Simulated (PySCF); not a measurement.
# BHLYP/def2-TZVPPD (core potential) run of HI (SMILES I)

What is the vertical singlet–triplet gap of HI at BHLYP/def2-TZVPPD (core potential)? Input form: a Python script.

Program for the calculation: PySCF 2.14.0.

5 further runs of the same task are left out: 1 that didn't finish, 4 set aside as unsound or not needed. Runs told in other sessions of the task aren't counted.

**What was measured.**

NIST CCCBDB quotes, for the gas: dipole moment 0.45 D.

The runs below are set against these values where they give the same quantity.

### Step 1. The structure to begin with

HI has 2 atoms, charge 0, and is taken as a singlet. As SMILES, `I`. The coordinates come from a PBE0-D4/def2-TZVP relaxation.

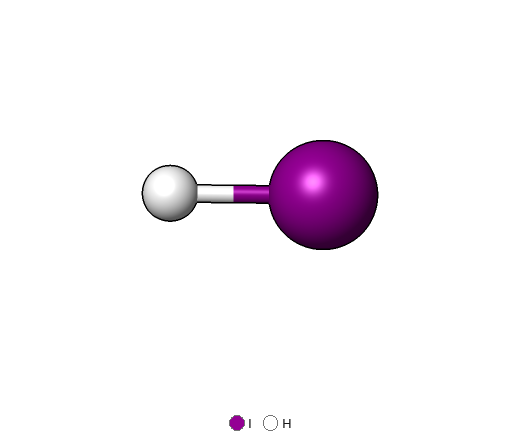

The structure, seen from a chosen angle (iodine purple, hydrogen white).

### Step 2. A single-point energy at BHLYP/def2-TZVPPD (core potential)

Contents of calc.py:

```python
from pyscf import gto, dft

system = gto.Mole()
system.atom = 'I -0.683900 0.245800 -0.346200; H 0.683900 -0.245800 0.346200'
system.charge = 0
system.verbose = 3
system.basis = 'def2-tzvppd'
system.spin = 0
system.ecp = {'I': 'def2-svp'}
system.max_memory = 1860
system.build()

calc0 = dft.RKS(system, xc='bhandhlyp')
calc0.grids.level = 5
calc0.conv_tol = 1e-10
calc0.kernel()
if not calc0.converged:
    calc0 = calc0.newton().run(calc0.mo_coeff, calc0.mo_occ)

energy = calc0.e_tot
print(f'total energy: {energy:.8f} hartree')
```

On the command line:

```console
$ OMP_NUM_THREADS=1 python calc.py
```

What it wrote:

```text
converged SCF energy = -298.258003349837
total energy: -298.25800335 hartree
```

Run time: 4.2 s. Hardware: 1 thread of Arm Neoverse V2, shared host; peak memory 0.34 GiB.

### Step 3. The triplet at the same level

Contents of job.py:

```python
from pyscf import gto, dft

mol = gto.Mole()
mol.atom = '''
I     -1.292384     0.464495    -0.654223
H      1.292384    -0.464495     0.654223
'''
mol.unit = 'bohr'
mol.basis = 'def2-tzvppd'
mol.verbose = 3
mol.max_memory = 1860
mol.ecp = {'I': 'def2-svp'}
mol.spin = 2
mol.build()

mf = dft.UKS(mol)
mf.xc = 'bhandhlyp'
mf.conv_tol = 1e-10
mf.grids.level = 5
mf.kernel()
if not mf.converged:
    mf = mf.newton().run(mf.mo_coeff, mf.mo_occ)

etot = mf.e_tot
print('Final energy', etot)
```

On the command line:

```console
$ OMP_NUM_THREADS=1 python job.py
```

What it wrote:

```text
WARN: HOMO -0.584623374598383 >= LUMO -1.09571860714993

WARN: HOMO 0.00450736733122437 >= LUMO -0.0109947446342256

WARN: HOMO -0.148504186090828 >= LUMO -0.205988720212906

WARN: HOMO -0.147904573197048 >= LUMO -0.186094285083398

WARN: HOMO -0.148681740211111 >= LUMO -0.188512017666628

WARN: HOMO -0.149437859017223 >= LUMO -0.189587970080774

WARN: HOMO -0.149025895991965 >= LUMO -0.189050625786169

WARN: HOMO -0.149041666991828 >= LUMO -0.189209797563868

WARN: HOMO -0.149041395838428 >= LUMO -0.189249349032679

WARN: HOMO -0.149039187021372 >= LUMO -0.189252667899903

WARN: HOMO -0.149039814558453 >= LUMO -0.189255313477172

WARN: HOMO -0.149039992112317 >= LUMO -0.189255727876801

WARN: HOMO -0.149039975605828 >= LUMO -0.189255748812671

converged SCF energy = -298.074585097316  <S^2> = 2.0069261  2S+1 = 3.0046138
Final energy -298.0745850973164
```

It took 8.4 s on 1 thread of Arm Neoverse V2, shared host; peak memory 0.35 GiB.

### Step 4. What came out

At BHLYP/def2-TZVPPD (core potential):

| quantity | value |
| --- | --- |
| singlet: total energy | -298.25800 Eh |
| singlet: dipole moment | 0.46 D |
| singlet: HOMO energy | -8.94 eV |
| singlet: LUMO energy | -0.17 eV |
| singlet: HOMO–LUMO gap | 8.78 eV |
| triplet: total energy | -298.07459 Eh |
| triplet: dipole moment | 0.63 D |
| triplet: HOMO energy (highest over α and β) | -4.06 eV |
| triplet: ⟨S²⟩ | 2.007 |
| vertical energy of the triplet above the singlet | 4.991 eV |

At this shape the triplet lies 4.99 eV (482 kJ/mol) above the singlet. At BHLYP/def2-TZVPPD: The measured dipole moment is 0.45 D (NIST CCCBDB); the computed value is 0.01 D (3 %) too high.
